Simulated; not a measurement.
# GeAsH4 (quartet): correlated methods under varied settings

What do other methods and options give for GeAsH4 (quartet) at this geometry, and how long do they take?

Program: an electronic-structure code, Gaussian basis. Level of theory: the settings change from run to run. These are calculated values, not measurements.

18 further runs of the same task are left out: 10 that didn't finish, 8 set aside as unsound or not needed.

### Step 1. The geometry

The geometry is a PBE0/def2-TZVP stationary point (not a proven minimum) of the parent state, kept for this charge and spin. No spin-orbit coupling is included. The filled d shell of Ge, As may be among the frozen orbitals whatever the setting's name suggests; the logs give the count.

6 atoms, charge 0, spin multiplicity 4.

Atoms are counted from 1 here; the program's logs count them from 0.

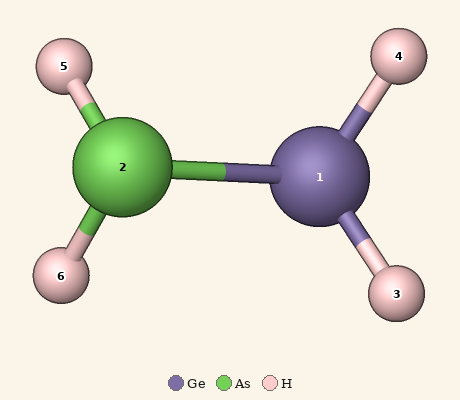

The structure; germanium purple, arsenic green, hydrogen pink; atoms are numbered from 1 in the order of the file.

### Step 2. BCCD on ROHF/6-31G

Contents of in.yaml:

```yaml
crystal:
  periodic: [false, false, false]
  atoms:
    - {symbol: Ge, position_ang: [-0.060841, -0.000045, 1.221717]}
    - {symbol: As, position_ang: [0.066843, 0.000240, -1.195312]}
    - {symbol: H, position_ang: [0.677902, 1.250767, 1.760825]}
    - {symbol: H, position_ang: [0.674814, -1.253239, 1.759897]}
    - {symbol: H, position_ang: [-0.961710, -1.108698, -1.358010]}
    - {symbol: H, position_ang: [-0.974884, 1.096560, -1.359962]}
basis:
  gaussian: {orbitals: 6-31G}
magnetization: {spin_polarized: false, initial_magnetization: 3}
correlation: {method: bccd, electrons: outside_noble_gas}
output: {forces: true}
```

The run is started by

```bash
> dft run in.yaml --threads 1 --pin off --events-out ev --progress --plain --max-ram 2393MiB
```

The log of the run, shortened:

```text
Functional definition: HF
  name "HF"
  cite "Fock, Z. Phys. 61, 126 (1930) doi:10.1007/BF01340294"
  parent pbe
[...]
631 factors; integrals over basis functions are off by at most 3.9e-4 eV
[...]
mean field -117306.80040161 eV, -4310.9454013541 hartree, gradient 4.1e-6 eV, S^2 3.750000; 10 other end points of the search recorded, 0 dependent functions left out
[...]
determinant -117306.80040161 eV, -4310.9454013541 hartree, with singles and doubles -117310.34553923 eV, -4311.0756827586 hartree
determinant -117306.37742605 eV, -4310.9298572888 hartree, with singles and doubles -117309.80455014 eV, -4311.0558017762 hartree
determinant -117306.36027428 eV, -4310.9292269730 hartree, with singles and doubles -117309.86553533 eV, -4311.0580429407 hartree
determinant -117304.84900511 eV, -4310.8736888553 hartree, with singles and doubles -117308.57579390 eV, -4311.0106458174 hartree
determinant -117303.72192949 eV, -4310.8322695901 hartree, with singles and doubles -117307.78344788 eV, -4310.9815276379 hartree
determinant -117303.43679646 eV, -4310.8217911449 hartree, with singles and doubles -117307.83777081 eV, -4310.9835239688 hartree
determinant -117303.31133306 eV, -4310.8171804499 hartree, with singles and doubles -117307.31490598 eV, -4310.9643090407 hartree
determinant -117306.80040161 eV, -4310.9454013541 hartree, with singles and doubles -117310.36371771 eV, -4311.0763508052 hartree
determinant -117306.37742605 eV, -4310.9298572888 hartree, with singles and doubles -117309.82131775 eV, -4311.0564179746 hartree
determinant -117306.36027428 eV, -4310.9292269730 hartree, with singles and doubles -117309.81984734 eV, -4311.0563639380 hartree
28 core orbitals not correlated: weight in the atoms' cores, before any rotation towards them, 0.998 or more for the frozen orbitals, at most 0.001 for the correlated occupied ones
reference -117306.80040161 eV, -4310.9454013541 hartree; 8, 5 occupied and 30, 33 virtual orbitals, 631 factors
second order -2.57558457 eV of doubles, -0.04344018 eV of singles
cycle   1  -3.56396402 eV  change   -6.5e-4 eV  update   3.8e-3
[...]
cycle  13  -3.56120627 eV  change    8.9e-8 eV  update   4.1e-7
[...]
Total energy: -117310.36160788 eV, -4311.0762732705 hartree
Atom 0 at    -0.060841    -0.000045     1.221717 Å, force     0.432634    -0.001665     6.395399 eV/Å
Atom 1 at     0.066843     0.000240    -1.195312 Å, force    -0.068659     0.000702    -5.519114 eV/Å
Atom 2 at     0.677902     1.250767     1.760825 Å, force    -0.163560     0.432599    -0.004212 eV/Å
Atom 3 at     0.674814    -1.253239     1.759897 Å, force    -0.165644    -0.432448    -0.003192 eV/Å
Atom 4 at    -0.961710    -1.108698    -1.358010 Å, force    -0.014399    -0.318088    -0.431572 eV/Å
Atom 5 at    -0.974884     1.096560    -1.359962 Å, force    -0.020373     0.318900    -0.437309 eV/Å
Dipole moment:    -0.015697     0.000141    -0.545606 e Å
```

It took 58 s on 1 thread of Intel Xeon at 2.50GHz, shared host.

From the report: correlation -3.5612 eV; largest double amplitude 0.06.

### Step 3. MRCISD+Q(7,6)/STO-3G

Changes to in.yaml since step 2:

```diff
@@ -10,5 +10,4 @@
 basis:
-  gaussian: {orbitals: 6-31G}
+  gaussian: {orbitals: STO-3G}
 magnetization: {spin_polarized: false, initial_magnetization: 3}
-correlation: {method: bccd, electrons: outside_noble_gas}
-output: {forces: true}
+correlation: {method: fic_mrcisd_q, electrons: outside_noble_gas, active_space: {window: {electrons: 7, orbitals: 6}}}
```

Launched as before.

The log of the run, shortened:

```text
Functional definition: HF
  name "HF"
  cite "Fock, Z. Phys. 61, 126 (1930) doi:10.1007/BF01340294"
  parent pbe
[...]
411 factors; integrals over basis functions are off by at most 2.8e-5 eV
[...]
mean field -116003.70082765 eV, -4263.0573752836 hartree, gradient 4.5e-6 eV, S^2 3.750000; 0 other end points of the search recorded, 0 dependent functions left out
reference -116003.70082765 eV, -4263.0573752836 hartree; 36, 33 occupied and 4, 7 virtual orbitals, 411 factors
state -116004.27377609 eV, -4263.0784307502 hartree
contracted CI cycle   1: correlation 0.00000000 eV, 0.0000000000 hartree, residual 7.18e0 eV
contracted CI cycle   2: correlation -1.57079409 eV, -0.0577256179 hartree, residual 1.32e0 eV
contracted CI cycle   3: correlation -1.62485186 eV, -0.0597122046 hartree, residual 3.00e-1 eV
[...]
contracted CI cycle   2: correlation -1.57086847 eV, -0.0577283516 hartree, residual 1.32e0 eV
contracted CI cycle   3: correlation -1.62487060 eV, -0.0597128931 hartree, residual 3.00e-1 eV
contracted CI cycle   4: correlation -1.62796077 eV, -0.0598264548 hartree, residual 8.31e-2 eV
contracted CI cycle   5: correlation -1.62821158 eV, -0.0598356718 hartree, residual 3.04e-2 eV
contracted CI cycle   6: correlation -1.62825190 eV, -0.0598371536 hartree, residual 1.56e-2 eV
contracted CI cycle   7: correlation -1.62826171 eV, -0.0598375143 hartree, residual 6.87e-3 eV
contracted CI cycle   8: correlation -1.62826342 eV, -0.0598375770 hartree, residual 2.47e-3 eV
contracted CI cycle   9: correlation -1.62826364 eV, -0.0598375851 hartree, residual 9.70e-4 eV
state -116004.27358397 eV, -4263.0784236903 hartree; corrected -116005.99426987 eV, -4263.1416577305 hartree
state -116004.27377609 eV, -4263.0784307502 hartree; corrected -116005.99440400 eV, -4263.1416626598 hartree
Total energy: -116005.99440400 eV, -4263.1416626598 hartree
```

It took 9 s on 1 thread of Intel Xeon at 2.50GHz, shared host.

From the report: 90 determinants; active occupations 1.99, 1.97, 1.00, 1.00, 1.00, 0.04.

### Step 4. BCCD(T) on ROHF/6-31G*

Changes to in.yaml since step 3:

```diff
@@ -10,4 +10,4 @@
 basis:
-  gaussian: {orbitals: STO-3G}
+  gaussian: {orbitals: "6-31G*"}
 magnetization: {spin_polarized: false, initial_magnetization: 3}
-correlation: {method: fic_mrcisd_q, electrons: outside_noble_gas, active_space: {window: {electrons: 7, orbitals: 6}}}
+correlation: {method: bccd_t, electrons: outside_noble_gas}
```

Launched as before.

The log of the run, shortened:

```text
Functional definition: HF
  name "HF"
  cite "Fock, Z. Phys. 61, 126 (1930) doi:10.1007/BF01340294"
  parent pbe
[...]
769 factors; integrals over basis functions are off by at most 9.7e-4 eV
[...]
mean field -117310.28851024 eV, -4311.0735869819 hartree, gradient 6.5e-6 eV, S^2 3.750000; 13 other end points of the search recorded, 0 dependent functions left out
[...]
determinant -117310.28851024 eV, -4311.0735869819 hartree, with singles and doubles -117315.73273720 eV, -4311.2736586325 hartree
determinant -117310.02340572 eV, -4311.0638445704 hartree, with singles and doubles -117315.23963897 eV, -4311.2555376068 hartree
determinant -117309.97893685 eV, -4311.0622103695 hartree, with singles and doubles -117315.37261860 eV, -4311.2604245180 hartree
determinant -117308.75905170 eV, -4311.0173804171 hartree, with singles and doubles -117314.30250959 eV, -4311.2210987371 hartree
[...]
determinant -117310.28851024 eV, -4311.0735869819 hartree, with singles and doubles -117315.73714961 eV, -4311.2738207855 hartree
determinant -117310.02340572 eV, -4311.0638445704 hartree, with singles and doubles -117315.24547913 eV, -4311.2557522285 hartree
determinant -117309.97893685 eV, -4311.0622103695 hartree, with singles and doubles -117315.24455373 eV, -4311.2557182209 hartree
[...]
28 core orbitals not correlated: weight in the atoms' cores, before any rotation towards them, 1.000 or more for the frozen orbitals, at most 0.000 for the correlated occupied ones
reference -117310.28851024 eV, -4311.0735869819 hartree; 8, 5 occupied and 42, 45 virtual orbitals, 769 factors
second order -4.26425678 eV of doubles, -0.07351733 eV of singles
cycle   1  -5.44693620 eV  change    1.7e-3 eV  update   7.1e-3
[...]
cycle  11  -5.44321488 eV  change   -3.2e-7 eV  update   8.8e-6
perturbative correction -0.15565738 eV, -0.0057203031 hartree
Total energy: -117315.88738250 eV, -4311.2793417424 hartree
```

It took 91 s on 1 thread of Intel Xeon at 2.50GHz, shared host; peak memory 0.27 GiB.

From the report: correlation -5.5989 eV; largest double amplitude 0.05.

### Step 5. MP2 on ROHF/cc-pVDZ

Changes to in.yaml since step 4:

```diff
@@ -10,4 +10,5 @@
 basis:
-  gaussian: {orbitals: "6-31G*"}
+  gaussian: {orbitals: cc-pVDZ}
 magnetization: {spin_polarized: false, initial_magnetization: 3}
-correlation: {method: bccd_t, electrons: outside_noble_gas}
+correlation: {method: mp2, electrons: outside_noble_gas}
+output: {forces: true}
```

The command is unchanged.

The log of the run, shortened:

```text
Functional definition: HF
  name "HF"
  cite "Fock, Z. Phys. 61, 126 (1930) doi:10.1007/BF01340294"
  parent pbe
[...]
828 factors; integrals over basis functions are off by at most 1.0e-3 eV
[...]
mean field -117324.48584255 eV, -4311.5953293210 hartree, gradient 3.9e-6 eV, S^2 3.750000; 6 other end points of the search recorded, 0 dependent functions left out
[...]
28 core orbitals not correlated: weight in the atoms' cores, before any rotation towards them, 0.999 or more for the frozen orbitals, at most 0.000 for the correlated occupied ones
reference -117324.48584255 eV, -4311.5953293210 hartree; 8, 5 occupied and 38, 41 virtual orbitals, 828 factors
second order -5.03176082 eV of doubles, -0.07620038 eV of singles
[...]
Total energy: -117329.59380376 eV, -4311.7830434330 hartree
Atom 0 at    -0.060841    -0.000045     1.221717 Å, force     0.627053    -0.007656     6.296371 eV/Å
Atom 1 at     0.066843     0.000240    -1.195312 Å, force    -0.568963     0.005208    -5.717798 eV/Å
Atom 2 at     0.677902     1.250767     1.760825 Å, force    -0.351358     0.153837    -0.145116 eV/Å
Atom 3 at     0.674814    -1.253239     1.759897 Å, force    -0.353680    -0.152965    -0.140146 eV/Å
Atom 4 at    -0.961710    -1.108698    -1.358010 Å, force     0.323111     0.011182    -0.141995 eV/Å
Atom 5 at    -0.974884     1.096560    -1.359962 Å, force     0.323837    -0.009606    -0.151317 eV/Å
Dipole moment:    -0.019982     0.000218    -0.472437 e Å
```

It took 39 s on 1 thread of Intel Xeon at 2.50GHz, shared host.

(Continued in part 2 of 2.)
